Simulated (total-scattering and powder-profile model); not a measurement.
# When intensities mislead: texture in Si₂N₂O

Si₂N₂O in the orthorhombic space group Cmc2₁, a = 8.869 Å, b = 5.493 Å and c = 4.849 Å. The lines were simulated for X-rays of 0.3542 Å, once for crystallites that point in all directions alike and once for a sample with a preferred orientation. Lines that stand closer than their width are drawn as one, and each pattern is scaled to its own strongest.

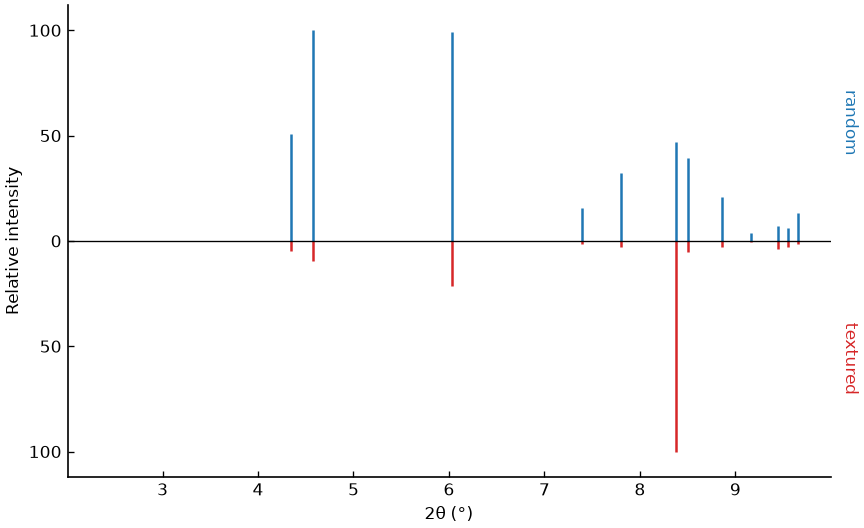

The clearest sign is the peak at 4.6°, (200): 100 % of the strongest in the random powder, 9 % in the textured one. The texture follows the March–Dollase function with parameter 0.5, under 1: crystallites lie mostly with (001) planes parallel to the sample's surface, as plates do, and reflections of planes near to them gain. All lines stay in place. Only the intensities mislead, for instance when they are used to find atomic positions or phase fractions.
